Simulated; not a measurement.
Consider SrTiO3 (Tausonite, Pm-3m), space group Pm-3m.

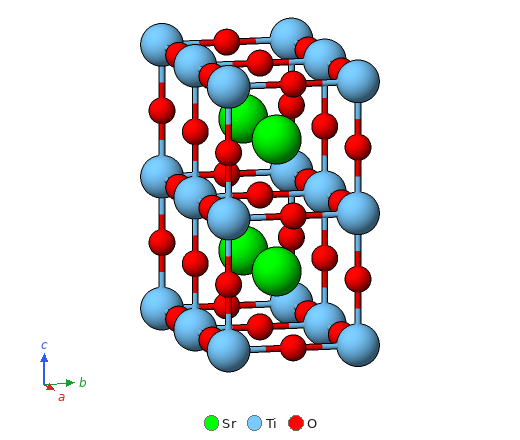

The structure (strontium green, titanium blue, oxygen red). 2×1×2 cells are drawn. Some periodic images of atoms are drawn too.

```xyz
5
Lattice="3.8911 0.0000 0.0000 0.0000 3.8911 0.0000 0.0000 0.0000 3.8911" Properties=species:S:1:pos:R:3 pbc="T T T"
Sr    1.9456    1.9456    1.9456
Ti    0.0000    0.0000    0.0000
O     1.9456    0.0000    0.0000
O     0.0000    1.9456    0.0000
O     0.0000    0.0000    1.9456
```

Computed with an electronic-structure code: DFT PBEsol, scalar-relativistic, plane waves, PAW. Settings: cutoff 420 eV, 6×6×6 k-mesh, fixed occupations.

Question: What does the calculation give for the Born charge (rows field, columns displacement)?

Neutrality makes the Born charges add up to zero. The most electronegative element, O, alone carries negative charge. Symmetry leaves 3 kinds of site among the 5 atoms, and equivalent atoms share their principal values. Mean Born charge (rows field, columns displacement): Sr1 2.56, Ti2 7.30, O3 -3.29 e.

Born charge (rows field, columns displacement) (e), principal values of the symmetric part by kind of site:

| atom | atoms with these values | low | middle | high | mean |
| --- | --- | --- | --- | --- | --- |
| Sr1 | 1 | 2.56 | 2.56 | 2.56 | 2.56 |
| Ti2 | 1 | 7.30 | 7.30 | 7.30 | 7.30 |
| O3 | 3 | -5.78 | -2.04 | -2.04 | -3.29 |

In full for O3:

```
-5.78  0.00  0.00
 0.00 -2.04  0.00
 0.00  0.00 -2.04
```

Cost of the run (DFPT phonons, PBEsol, SrTiO3, 5 atoms, k-mesh 6×6×6, cutoff 420 eV): 17 s of wall time on 8 threads of Arm Neoverse V2, shared host.

[Logs are printed without paths, hosts, clocks, repeated set-up lines and the standing remarks that a program may print on its own settings, such as how far it seeks lower states.]

[Hosts, paths, dates, database ids (printed as entryN), source tags and the programs' standing remarks are cut or masked in the printed files.]
